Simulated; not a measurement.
# Vibrational modes of KZnF₃

KZnF₃, cubic, space group Pm3̄m (No. 221), a = 4.121 Å. Drawn are two of the zone-centre modes. The arrows give direction and relative size of each atom's displacement. Modes computed with PBE by linear response (a plane-wave cutoff of 1143 eV and 6 × 6 × 6 k-points), at the computed lattice constants.

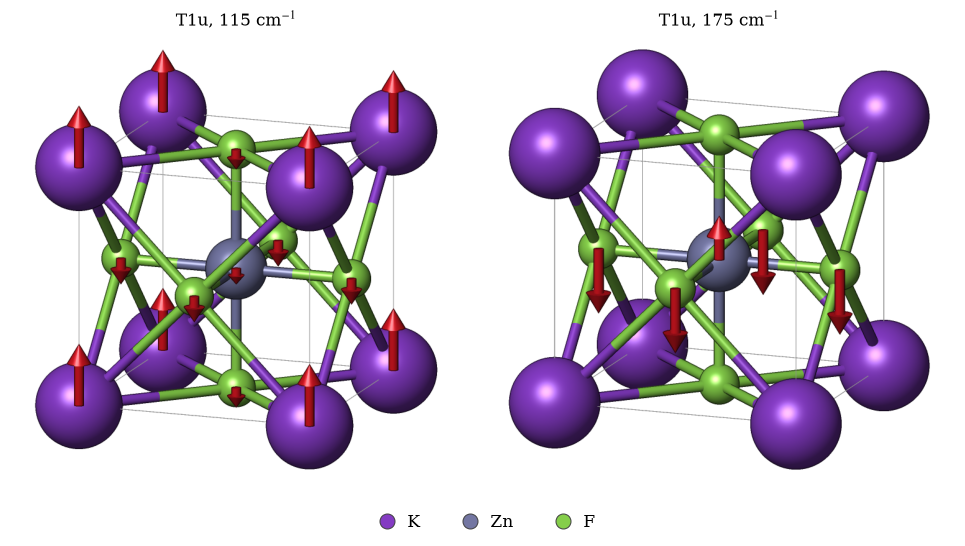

The T1u mode at 115 cm⁻¹ is threefold, so the motion can also point elsewhere; in it K has 75 % of the kinetic energy. It absorbs infrared light. The T1u mode at 175 cm⁻¹ is threefold, so the motion can also point elsewhere; in it F has 55 % of the kinetic energy. For polar vibrations these are the transverse frequencies; the longitudinal partner, which the crystal's own electric field lifts, lies higher.

Run time: 3.3 min on 4 threads of AMD EPYC (Zen 3), shared host (DFPT phonons, PBE, KZnF3, 5 atoms, k-mesh 6×6×6, cutoff 1142.9 eV).
